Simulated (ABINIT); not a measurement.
C

```cif
data_structure
_symmetry_space_group_name_H-M 'P 1'
_symmetry_Int_Tables_number 1
_cell_length_a 2.5221
_cell_length_b 2.5221
_cell_length_c 4.1186
_cell_angle_alpha 90.000
_cell_angle_beta 90.000
_cell_angle_gamma 120.000
_cell_volume 22.69
loop_
_atom_site_label
_atom_site_type_symbol
_atom_site_fract_x
_atom_site_fract_y
_atom_site_fract_z
_atom_site_occupancy
C1 C 0.66667 0.33333 0.93750 1
C2 C 0.33333 0.66667 0.43750 1
C3 C 0.66667 0.33333 0.56250 1
C4 C 0.33333 0.66667 0.06250 1
```

Space group P6₃/mmc; computed pressure about 3 GPa in this cell.

Computed with Kohn-Sham DFT of a periodic cell, PBE, PseudoDojo NC SR PBE v0.4 stringent (ABINIT 10.8.3).

In a pseudopotential calculation such maps are meaningful between the atoms, not at the nuclei.

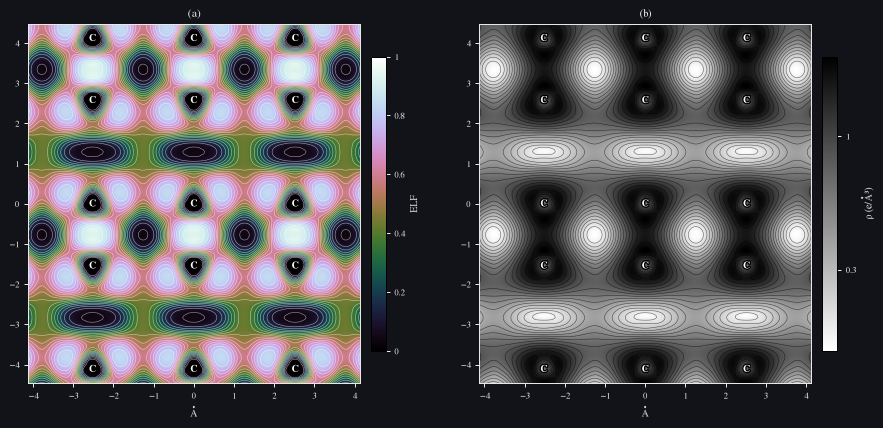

Figure 1. (a) electron localisation function; (b) valence electron density on the (010) plane of the conventional cell.

Question: Read the bonding off the picture.

Answer: The plane passes through C nuclei. Atoms just off the plane (C, 0.7 Å away) can leave unmarked features too. C–C (1.54 Å): the density is about 1.6 e/Å³ at the midpoint; the ELF peaks at about 0.95 between the atoms, as expected for localised, covalent bonding. Between the atoms the lowest density in this plane is 0.14 e/Å³.

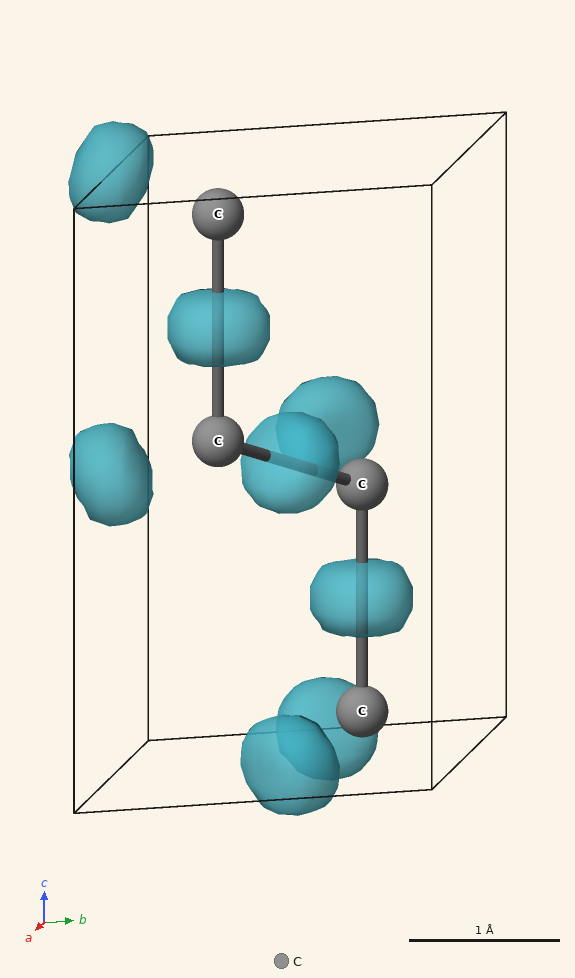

Figure 2. Isosurface of the ELF at 0.85 (cyan), seen slightly off an axis. Only the valence region is drawn (cores and ρ < 0.01 e/Å³ removed). Sticks mark near contacts.

Question: What do the ELF domains correspond to?

Answer: The ELF exceeds this value in eight regions between bonded C–C atoms (shared pairs), counted in one cell of 4 atoms. Regions shared between cells count once.

Question: Metal or insulator at this level of theory?

Answer: It is gapped, with a Kohn–Sham gap of 3.4 eV on the k-point mesh, an upper bound to the gap of this method.

Cost: a run of the PBE single point behind this (4 atoms in its input) needed 34 s (wall time) on one thread of Arm Neoverse V1. The command was `abinit run.abi > log 2>&1`. The host was shared, so the time is rough.
